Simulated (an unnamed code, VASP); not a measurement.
# BaTiO3 in two plane-wave programs

Wanted: the spread between two codes on one cell, functional and k mesh.

Program: the unnamed code. Level of theory: plane waves, with VASP 6.6.1 beside it; elastic constants at PBEsol. Results are calculated unless marked as measured.

## 1. Set-up

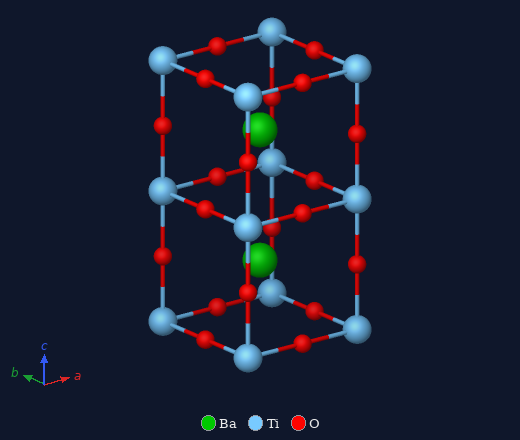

Start, viewed from a free direction; barium green, titanium blue, oxygen red. 1×1×2 cells are drawn. Some periodic images of atoms are drawn too.

As a file:

```xyz
5
Lattice="3.9840 0.0000 0.0000 0.0000 3.9840 0.0000 0.0000 0.0000 3.9840" Properties=species:S:1:pos:R:3 pbc="T T T"
Ba    1.9920    1.9920    1.9920
Ti    0.0000    0.0000    0.0000
O     0.0000    0.0000    1.9920
O     0.0000    1.9920    0.0000
O     1.9920    0.0000    0.0000
```

## 2. VASP: elastic constants, PBEsol

Elastic constants are differences of stresses under small strains, so they test the stress and the mesh.

Lines of VASP's logs that name or quote its potential files are left out.

INCAR

```
SYSTEM = BaTiO3
PREC = Accurate
ENCUT = 800
EDIFF = 1E-08
NELM = 100
ISMEAR = 0
SIGMA = 0.03
LREAL = .FALSE.
ALGO = Normal
GGA = PS
NBANDS = 26
LASPH = .TRUE.
LORBIT = 11
LWAVE = .FALSE.
LCHARG = .FALSE.
KPAR = 8
IBRION = 6
NFREE = 2
POTIM = 0.015
ISIF = 3
NSW = 1
```

POSCAR

```
BaTiO3
1.0
    3.9839629984      0.0000000000      0.0000000000
    0.0000000000      3.9839629984      0.0000000000
    0.0000000000      0.0000000000      3.9839629984
Ba Ti O
1 1 3
Direct
    0.5000000000      0.5000000000      0.5000000000
    0.0000000000      0.0000000000      0.0000000000
    0.0000000000      0.0000000000      0.5000000000
    0.0000000000      0.5000000000      0.0000000000
    0.5000000000      0.0000000000      0.0000000000
```

KPOINTS

```
Automatic mesh
0
Gamma
6 6 6
0 0 0
```

PAW data sets: Ba_sv, Ti_sv and O (PBE family, release 64).

Command:

```sh
> mpirun -np 8 vasp_std
```

Numbers of over 12 decimals in the logs are rounded to 6 here.

The program printed:

```text
[banner, memory and clock lines left out]
running    8 mpi-ranks, on    1 nodes
 distrk:  each k-point on    1 cores,    8 groups
 distr:  one band on    1 cores,    1 groups

 POSCAR found type information on POSCAR BaTiO
 POSCAR found :  3 types and       5 ions
|                                                                             |
|           W    W    AA    RRRRR   N    N  II  N    N   GGGG   !!!           |
|           W    W   A  A   R    R  NN   N  II  NN   N  G    G  !!!           |
|           W    W  A    A  R    R  N N  N  II  N N  N  G       !!!           |
|           W WW W  AAAAAA  RRRRR   N  N N  II  N  N N  G  GGG   !            |
|           WW  WW  A    A  R   R   N   NN  II  N   NN  G    G                |
|           W    W  A    A  R    R  N    N  II  N    N   GGGG   !!!           |
|                                                                             |
|     For optimal performance we recommend to set                             |
|       NCORE = 2 up to number-of-cores-per-socket                            |
|     NCORE specifies how many cores store one orbital (NPAR=cpu/NCORE).      |
|     This setting can greatly improve the performance of VASP for DFT.       |
|     The default, NCORE=1 might be grossly inefficient on modern             |
|     multi-core architectures or massively parallel machines. Do your        |
|     Unfortunately you need to use the default for GW and RPA                |
|     calculations (for HF NCORE is supported but not extensively tested      |
|     yet).                                                                   |
|                                                                             |

|                                                                             |
|               ----> ADVICE to this user running VASP <----                  |
|                                                                             |
|     You enforced a specific xc type in the INCAR file but a different       |
|     [... a line on the potential file left out ...]
|     I HOPE YOU KNOW WHAT YOU ARE DOING!                                     |
|                                                                             |

 LDA part: xc-table for (Slater+PW92), standard interpolation
 POSCAR, INCAR and KPOINTS ok, starting setup
 FFT: planning ... GRIDC
 FFT: planning ... GRID_SOFT
 FFT: planning ... GRID
 WAVECAR not read
 entering main loop
       N       E                     dE             d eps       ncg     rms          rms(c)
DAV:   1     0.523095066132E+03    0.52310E+03   -0.26491E+04  1040   0.227E+03
DAV:   2     0.121569618675E+02   -0.51094E+03   -0.49237E+03  1164   0.522E+02
DAV:   3    -0.489713795797E+02   -0.61128E+02   -0.59047E+02  1200   0.167E+02
DAV:   4    -0.522322014700E+02   -0.32608E+01   -0.32552E+01  1614   0.367E+01
DAV:   5    -0.522904878316E+02   -0.58286E-01   -0.58244E-01  1350   0.485E+00    0.229E+01
DAV:   6    -0.421591966371E+02    0.10131E+02   -0.60975E+01  1504   0.704E+01    0.976E+00
DAV:   7    -0.421378922787E+02    0.21304E-01   -0.93494E+00  1332   0.215E+01    0.647E+00
DAV:   8    -0.420001569914E+02    0.13774E+00   -0.11502E+00  1316   0.101E+01    0.237E+00
DAV:   9    -0.420082617573E+02   -0.81048E-02   -0.23054E-01  1252   0.320E+00    0.961E-01
DAV:  10    -0.420055695202E+02    0.26922E-02   -0.10754E-01  1314   0.220E+00    0.827E-01
DAV:  11    -0.419979691978E+02    0.76003E-02   -0.50768E-02  1528   0.186E+00    0.205E-01
DAV:  12    -0.419972309597E+02    0.73824E-03   -0.36591E-03  1310   0.593E-01    0.607E-02
DAV:  13    -0.419974593847E+02   -0.22843E-03   -0.15530E-03  1414   0.281E-01    0.119E-01
DAV:  14    -0.419972206908E+02    0.23869E-03   -0.11139E-03  1410   0.209E-01    0.216E-02
DAV:  15    -0.419972229359E+02   -0.22451E-05   -0.34697E-05  1290   0.461E-02    0.424E-03
DAV:  16    -0.419972238010E+02   -0.86508E-06   -0.29024E-06  1424   0.170E-02    0.755E-03
DAV:  17    -0.419972227761E+02    0.10249E-05   -0.31387E-06  1444   0.165E-02    0.215E-03
DAV:  18    -0.419972227585E+02    0.17573E-07   -0.16401E-07  1268   0.302E-03    0.135E-03
DAV:  19    -0.419972227605E+02   -0.20027E-08   -0.33552E-08  1118   0.147E-03
   1 F= -.41997223E+02 E0= -.41997223E+02  d E =-.151041E-53
[... from here on, the cycles between the ionic steps are left out ...]
  13 F= -.41991540E+02 E0= -.41991540E+02  d E =-.236493E-29
  14 F= -.41996478E+02 E0= -.41996478E+02  d E =-.102206E-26
  15 F= -.41996478E+02 E0= -.41996478E+02  d E =-.101837E-26
  16 F= -.41997274E+02 E0= -.41997274E+02  d E =-.777967E-27
  17 F= -.41997274E+02 E0= -.41997274E+02  d E =-.774707E-27
  18 F= -.41996608E+02 E0= -.41996608E+02  d E =-.943545E-27
  19 F= -.41996608E+02 E0= -.41996608E+02  d E =-.932779E-27
  20 F= -.41996608E+02 E0= -.41996608E+02  d E =-.997427E-27
 Finite differences progress:
  Degree of freedom:  10/ 10
  Displacement:        1/  2
  Total:              19/ 20
 bond charge predicted
       N       E                     dE             d eps       ncg     rms          rms(c)
DAV:   1    -0.419931680480E+02    0.34399E-02   -0.40011E+00  2128   0.108E+01    0.258E-01
DAV:   2    -0.419972818364E+02   -0.41138E-02   -0.59806E-02  2492   0.145E+00    0.146E-01
DAV:   3    -0.419966145309E+02    0.66731E-03   -0.33463E-03  2472   0.385E-01    0.606E-02
DAV:   4    -0.419966140905E+02    0.44042E-06   -0.58087E-04  2372   0.189E-01    0.348E-02
DAV:   5    -0.419966097130E+02    0.43775E-05   -0.48561E-05  2536   0.689E-02    0.206E-02
DAV:   6    -0.419966082557E+02    0.14573E-05   -0.61738E-06  3202   0.261E-02    0.877E-03
DAV:   7    -0.419966079362E+02    0.31954E-06   -0.26068E-06  2490   0.137E-02    0.152E-03
DAV:   8    -0.419966079720E+02   -0.35795E-07   -0.46868E-07  2440   0.536E-03    0.833E-04
DAV:   9    -0.419966079738E+02   -0.18526E-08   -0.39824E-08  2322   0.163E-03
  21 F= -.41996608E+02 E0= -.41996608E+02  d E =-.993778E-27
 Finite differences progress:
  Degree of freedom:  10/ 10
  Displacement:        2/  2
  Total:              20/ 20
```

OUTCAR, selected parts (step 2):

```text
ion  position               nearest neighbor table
   1  0.500  0.500  0.500-   3 2.82   4 2.82   5 2.82   4 2.82   5 2.82   3 2.82   5 2.82   5 2.82
                             3 2.82   4 2.82   4 2.82   3 2.82   2 3.45   2 3.45   2 3.45   2 3.45
   2  0.000  0.000  0.000-   3 1.99   4 1.99   5 1.99   3 1.99   4 1.99   5 1.99   1 3.45   1 3.45
                             1 3.45   1 3.45   1 3.45   1 3.45   1 3.45   1 3.45
   3  0.000  0.000  0.500-   2 1.99   2 1.99   1 2.82   1 2.82   1 2.82   1 2.82
   4  0.000  0.500  0.000-   2 1.99   2 1.99   1 2.82   1 2.82   1 2.82   1 2.82
   5  0.500  0.000  0.000-   2 1.99   2 1.99   1 2.82   1 2.82   1 2.82   1 2.82

  LATTYP: Found a simple cubic cell.
 ALAT       =     3.9839629984

 Subroutine GETGRP returns: Found 48 space group operations
 (whereof 48 operations were pure point group operations)

The static configuration has the point symmetry O_h .

 Found     20 irreducible k-points:

   k-points           NKPTS =     20   k-points in BZ     NKDIM =     20   number of bands    NBANDS=     26

   dimension x,y,z NGX =    40 NGY =   40 NGZ =   40
   dimension x,y,z NGXF=    80 NGYF=   80 NGZF=   80

   ENCUT  =  800.0 eV  58.80 Ry    7.67 a.u.   9.19  9.19  9.19*2*pi/ulx,y,z

   NELECT =      40.0000    total number of electrons

 k-points in reciprocal lattice and weights: Automatic mesh
   0.00000000  0.00000000  0.00000000       0.005
   0.16666667  0.00000000  0.00000000       0.028
   0.33333333  0.00000000  0.00000000       0.028
   0.50000000  0.00000000  0.00000000       0.014
   0.16666667  0.16666667  0.00000000       0.056
   0.33333333  0.16666667  0.00000000       0.111
   0.50000000  0.16666667  0.00000000       0.056
   0.33333333  0.33333333  0.00000000       0.056
   0.50000000  0.33333333  0.00000000       0.056
[...]
0.50000000  0.50000000  0.33333333       0.028
   0.50000000  0.50000000  0.50000000       0.005

 average (electrostatic) potential at core
       1 -32.5917       2 -76.6377       3 -69.5906       4 -69.5888       5 -69.5888

 E-fermi :   4.0151

 k-point     1 :       0.0000    0.0000    0.0000
  band No.  band energies     occupation
    ...
     16       2.6620      2.00000
     17       2.6634      2.00000
     18       3.6628      2.00000
     19       3.6631      2.00000
     20       3.6631      2.00000
     21       5.5225      0.00000
     22       5.5242      0.00000
     23       5.5242      0.00000
     24       7.8278      0.00000
     25       7.8294      0.00000
    ...

 k-point     2 :       0.1667    0.0000    0.0000
  band No.  band energies     occupation
    ...
     16       2.3628      2.00000
     17       2.4138      2.00000
     18       3.0154      2.00000
     19       3.4713      2.00000
     20       3.4719      2.00000
     21       5.5654      0.00000
     22       6.0732      0.00000
     23       6.0737      0.00000
     24       7.8322      0.00000
     25       8.5278      0.00000
    ...

 k-point     3 :       0.3333    0.0000    0.0000
  band No.  band energies     occupation
    ...
     16       2.0176      2.00000
     17       2.0239      2.00000
     18       2.1342      2.00000
     19       3.1897      2.00000
     20       3.1897      2.00000
     21       5.6513      0.00000
     22       6.9572      0.00000
     23       6.9573      0.00000
     24       7.8364      0.00000
     25       9.5013      0.00000
    ...

 Eigenvectors and eigenvalues of the dynamical matrix
 ----------------------------------------------------

   1 f  =   13.924771 THz    87.491914 2PiTHz  464.480348 cm-1    57.588198 meV
             X         Y         Z           dx          dy          dz
      1.991981  1.991981  1.991981    -0.000000    0.000000    0.009474
      0.000000  0.000000  0.000000     0.000000   -0.000000   -0.180333
      0.000000  0.000000  1.991981    -0.000000    0.000000   -0.696992
      0.000000  1.991981  0.000000    -0.000000   -0.000000    0.490710
      1.991981  0.000000  0.000000     0.000000    0.000000    0.490710

   2 f  =   13.924771 THz    87.491914 2PiTHz  464.480348 cm-1    57.588198 meV
             X         Y         Z           dx          dy          dz
      1.991981  1.991981  1.991981     0.009311   -0.001752    0.000000
      0.000000  0.000000  0.000000    -0.177223    0.033346   -0.000000
      0.000000  0.000000  1.991981     0.482248   -0.090738   -0.000000
      0.000000  1.991981  0.000000     0.482248    0.128882   -0.000000
      1.991981  0.000000  0.000000    -0.684973   -0.090738    0.000000

   3 f  =   13.924771 THz    87.491914 2PiTHz  464.480348 cm-1    57.588198 meV
             X         Y         Z           dx          dy          dz
      1.991981  1.991981  1.991981     0.001752    0.009311    0.000000
      0.000000  0.000000  0.000000    -0.033346   -0.177223    0.000000
      0.000000  0.000000  1.991981     0.090738    0.482248    0.000000
      0.000000  1.991981  0.000000     0.090738   -0.684973    0.000000
      1.991981  0.000000  0.000000    -0.128882    0.482248   -0.000000

   4 f  =    8.605337 THz    54.068925 2PiTHz  287.043137 cm-1    35.588797 meV
             X         Y         Z           dx          dy          dz
      1.991981  1.991981  1.991981    -0.000000   -0.000000    0.000000
      0.000000  0.000000  0.000000     0.000000    0.000000   -0.000000
      0.000000  0.000000  1.991981    -0.051654   -0.128988   -0.000000
      0.000000  1.991981  0.000000     0.051654    0.000000    0.693321
      1.991981  0.000000  0.000000    -0.000000    0.128988   -0.693321

   5 f  =    8.605337 THz    54.068925 2PiTHz  287.043137 cm-1    35.588797 meV
             X         Y         Z           dx          dy          dz
      1.991981  1.991981  1.991981     0.000000    0.000000   -0.000000
      0.000000  0.000000  0.000000    -0.000000    0.000000   -0.000000
      0.000000  0.000000  1.991981     0.676275    0.188052   -0.000000
      0.000000  1.991981  0.000000    -0.676275   -0.000000    0.085370
      1.991981  0.000000  0.000000    -0.000000   -0.188052   -0.085370

   6 f  =    8.605337 THz    54.068925 2PiTHz  287.043137 cm-1    35.588797 meV
             X         Y         Z           dx          dy          dz
      1.991981  1.991981  1.991981     0.000000    0.000000    0.000000
      0.000000  0.000000  0.000000     0.000000   -0.000000    0.000000
      0.000000  0.000000  1.991981     0.199959   -0.669327    0.000000
      0.000000  1.991981  0.000000    -0.199959   -0.000000   -0.109627
      1.991981  0.000000  0.000000    -0.000000    0.669327    0.109627

   7 f  =    5.348447 THz    33.605286 2PiTHz  178.404999 cm-1    22.119391 meV
             X         Y         Z           dx          dy          dz
      1.991981  1.991981  1.991981     0.008563   -0.001979    0.641083
      0.000000  0.000000  0.000000    -0.007315    0.001691   -0.547626
      0.000000  0.000000  1.991981    -0.004237    0.000979   -0.296200
      0.000000  1.991981  0.000000    -0.004237    0.000914   -0.317171
      1.991981  0.000000  0.000000    -0.003957    0.000979   -0.317171

   8 f  =    5.348447 THz    33.605286 2PiTHz  178.404999 cm-1    22.119391 meV
             X         Y         Z           dx          dy          dz
      1.991981  1.991981  1.991981     0.521541    0.372862   -0.005815
      0.000000  0.000000  0.000000    -0.445511   -0.318506    0.004968
      0.000000  0.000000  1.991981    -0.258029   -0.184471    0.002687
      0.000000  1.991981  0.000000    -0.258029   -0.172274    0.002877
      1.991981  0.000000  0.000000    -0.240968   -0.184471    0.002877

   9 f  =    5.348447 THz    33.605286 2PiTHz  178.404999 cm-1    22.119391 meV
             X         Y         Z           dx          dy          dz
      1.991981  1.991981  1.991981    -0.372809    0.521570    0.006590
      0.000000  0.000000  0.000000     0.318461   -0.445536   -0.005629
      0.000000  0.000000  1.991981     0.184444   -0.258043   -0.003045
      0.000000  1.991981  0.000000     0.184444   -0.240981   -0.003260
      1.991981  0.000000  0.000000     0.172249   -0.258043   -0.003260

  10 f  =    0.007922 THz     0.049778 2PiTHz    0.264265 cm-1     0.032765 meV
             X         Y         Z           dx          dy          dz
      1.991981  1.991981  1.991981     0.000385    0.017641   -0.767132
      0.000000  0.000000  0.000000     0.000228    0.010438   -0.453936
      0.000000  0.000000  1.991981     0.000131    0.006012   -0.261143
      0.000000  1.991981  0.000000     0.000131    0.006005   -0.261464
      1.991981  0.000000  0.000000     0.000131    0.006012   -0.261464

  11 f  =    0.007922 THz     0.049778 2PiTHz    0.264265 cm-1     0.032765 meV
             X         Y         Z           dx          dy          dz
      1.991981  1.991981  1.991981     0.766419   -0.037473   -0.000477
      0.000000  0.000000  0.000000     0.453514   -0.022174   -0.000283
      0.000000  0.000000  1.991981     0.261221   -0.012772   -0.000163
      0.000000  1.991981  0.000000     0.261221   -0.012756   -0.000163
      1.991981  0.000000  0.000000     0.260900   -0.012772   -0.000163

  12 f  =    0.007922 THz     0.049778 2PiTHz    0.264265 cm-1     0.032765 meV
             X         Y         Z           dx          dy          dz
      1.991981  1.991981  1.991981    -0.037474   -0.766216   -0.017638
      0.000000  0.000000  0.000000    -0.022175   -0.453394   -0.010437
      0.000000  0.000000  1.991981    -0.012772   -0.261152   -0.006004
      0.000000  1.991981  0.000000    -0.012772   -0.260831   -0.006012
      1.991981  0.000000  0.000000    -0.012757   -0.261152   -0.006012

  13 f/i=    6.081311 THz    38.210001 2PiTHz  202.850685 cm-1    25.150268 meV
             X         Y         Z           dx          dy          dz
      1.991981  1.991981  1.991981     0.000512   -0.000036    0.006510
      0.000000  0.000000  0.000000     0.053285   -0.003760    0.677133
      0.000000  0.000000  1.991981    -0.023559    0.001662   -0.596661
      0.000000  1.991981  0.000000    -0.023559    0.003313   -0.299383
      1.991981  0.000000  0.000000    -0.046953    0.001662   -0.299383

  14 f/i=    6.081311 THz    38.210001 2PiTHz  202.850685 cm-1    25.150268 meV
             X         Y         Z           dx          dy          dz
      1.991981  1.991981  1.991981    -0.006039   -0.002443    0.000462
      0.000000  0.000000  0.000000    -0.628086   -0.254096    0.048015
      0.000000  0.000000  1.991981     0.277698    0.112344   -0.042309
      0.000000  1.991981  0.000000     0.277698    0.223898   -0.021229
      1.991981  0.000000  0.000000     0.553443    0.112344   -0.021229

  15 f/i=    6.081311 THz    38.210001 2PiTHz  202.850685 cm-1    25.150268 meV
             X         Y         Z           dx          dy          dz
      1.991981  1.991981  1.991981     0.002433   -0.006056   -0.000225
      0.000000  0.000000  0.000000     0.253043   -0.629907   -0.023410
      0.000000  0.000000  1.991981    -0.111879    0.278503    0.020628
      0.000000  1.991981  0.000000    -0.111879    0.555048    0.010350
      1.991981  0.000000  0.000000    -0.222971    0.278503    0.010350

 ELASTIC MODULI CONTR FROM IONIC RELAXATION (kBar)
 Direction    XX          YY          ZZ          XY          YZ          ZX
 --------------------------------------------------------------------------------
 XX           0.0000      0.0000      0.0000      0.0000      0.0000      0.0000
 YY           0.0000      0.0000      0.0000      0.0000      0.0000      0.0000
 ZZ           0.0000      0.0000      0.0000      0.0000      0.0000      0.0000
 XY           0.0000      0.0000      0.0000      0.0000      0.0000      0.0000
 YZ           0.0000      0.0000      0.0000      0.0000      0.0000      0.0000
 ZX           0.0000      0.0000      0.0000      0.0000      0.0000      0.0000
 --------------------------------------------------------------------------------

 TOTAL ELASTIC MODULI (kBar)
 Direction    XX          YY          ZZ          XY          YZ          ZX
 --------------------------------------------------------------------------------
 XX        3171.1460   1116.9942   1116.9942      0.0000     -0.0000     -0.0000
 YY        1116.9942   3171.1460   1116.9942     -0.0000      0.0000     -0.0000
 ZZ        1116.9942   1116.9942   3171.1460     -0.0000      0.0000     -0.0000
 XY           0.0000     -0.0000     -0.0000   1278.0075      0.0000      0.0000
 YZ          -0.0000      0.0000      0.0000      0.0000   1278.0075      0.0000
 ZX          -0.0000     -0.0000     -0.0000      0.0000      0.0000   1278.0075
 --------------------------------------------------------------------------------

 total charge
# of ion       s       p       d       tot
------------------------------------------
    1        2.004   5.636   0.346   7.987
    2        2.216   6.284   1.722  10.222
    3        1.555   3.455   0.000   5.011
    4        1.555   3.455   0.000   5.011
    5        1.555   3.455   0.000   5.011
--------------------------------------------------
tot          8.886  22.286   2.068  33.240

[... 3 further parts left out ...]
```

CONTCAR:

```
BaTiO3
   1.00000000000000
     3.9839629984000000    0.0000000000000000    0.0000000000000000
     0.0000000000000000    3.9839629984000000    0.0000000000000000
     0.0000000000000000    0.0000000000000000    3.9839629984000000
  Ba              Ti              O
     1     1     3
Direct
     0.5000000000000000    0.5000000000000000    0.5000000000000000
     0.0000000000000000    0.0000000000000000    0.0000000000000000
     0.0000000000000000    0.0000000000000000    0.4962349047905253
     0.0000000000000000    0.5000000000000000    0.0000000000000000
     0.5000000000000000    0.0000000000000000    0.0000000000000000
```

[end of part 1 of 2]

[Lines on the potential files, build, host, timing and source positions are cut from VASP's logs without a mark.]

[Logs are printed without paths, hosts, clocks, repeated set-up lines and the standing remarks that a program may print on its own settings, such as how far it seeks lower states.]

[Hosts, paths, dates, database ids (printed as entryN), source tags and the programs' standing remarks are cut or masked in the printed files.]
